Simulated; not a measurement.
```
C
1.0
     2.52210    0.00000    0.00000
    -1.26105    2.18420    0.00000
     0.00000    0.00000    4.11860
C
4
Direct
  0.66667 0.33333 0.93750
  0.33333 0.66667 0.06250
  0.33333 0.66667 0.43750
  0.66667 0.33333 0.56250
```

Space group P6₃/mmc; computed pressure about −11 GPa in this cell.

Computed with Kohn-Sham DFT of a periodic cell, LDA, all-electron PAW datasets made for the crystal.

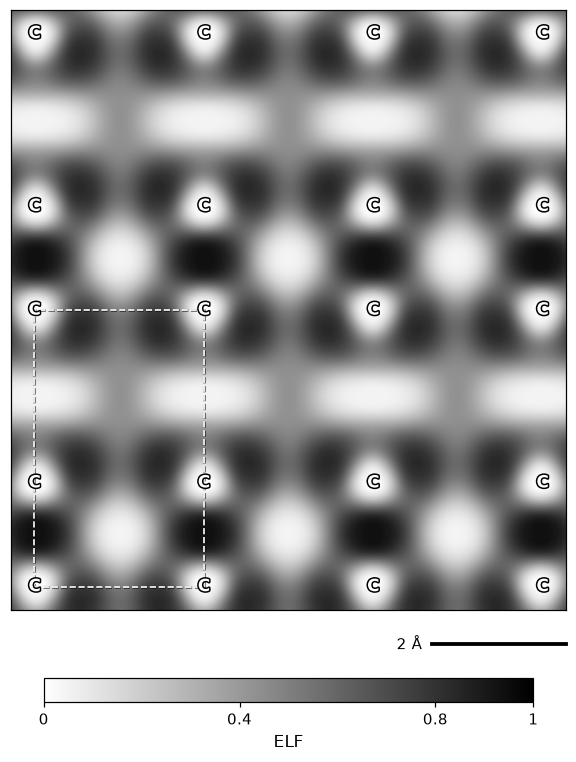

C. Electron localisation function on the (100) plane of the conventional cell.

### Interpret the plot.

- The plane passes through C nuclei.
- Atoms just off the plane (C, 0.7 Å away) can leave unmarked features too.
- C–C (1.54 Å): the ELF peaks at about 0.95 between the atoms: a covalent bond.

### Does the calculation make it a metal, or give it a gap?

It is gapped, with a Kohn–Sham gap of 3.2 eV on the k-point mesh (the band edges may lie off the mesh, which would make the gap smaller).

Cost: the run behind this (4 atoms in its input) took 1.4 s of wall time on 2 threads of AMD EPYC 9R45 (Zen 5), with a peak memory of 0.43 GiB. The host was shared, so the time is rough. The program was a development build.
